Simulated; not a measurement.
# Density of states of Cu₃Au by PBEsol and r²SCAN

Auricupride (Cu₃Au) in the cubic space group Pm3̄m, a = 3.740 Å. The same cell was run with PBEsol and r²SCAN. Each set counts from its own Fermi level. Curves are smoothed (Gaussian, σ = 0.1 eV).

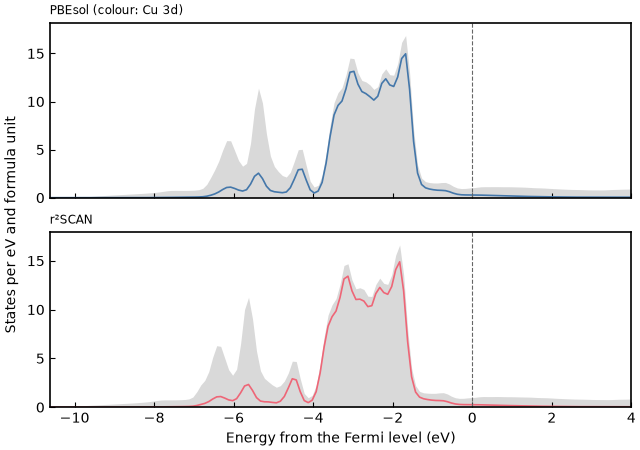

Means are taken over the group of filled bands that holds most of a shell.

| level | states at the Fermi level (per eV and formula unit) | mean energy of filled Cu 3d (eV) |
| --- | --- | --- |
| PBEsol | 1.0 | −2.75 |
| r²SCAN | 0.97 | −2.88 |

Counted from the Fermi level, the filled Cu 3d states lie at −2.75 eV on average with PBEsol and at −2.88 eV with r²SCAN.

Spin–orbit coupling is left out; with Au it would split and shift some states.

Unless a measurement is named, the values are calculated.

Measured cost of the runs behind these results (SCF, bands and DOS, Cu3Au, 4 atoms, k-mesh 10×10×10, dense mesh 16×16×16), all on 2 threads of Arm Neoverse V1, shared host:

| level | cutoff | wall time |
| --- | --- | --- |
| PBEsol | 420 eV | 20 s |
| r2SCAN | 500 eV | 37 s |
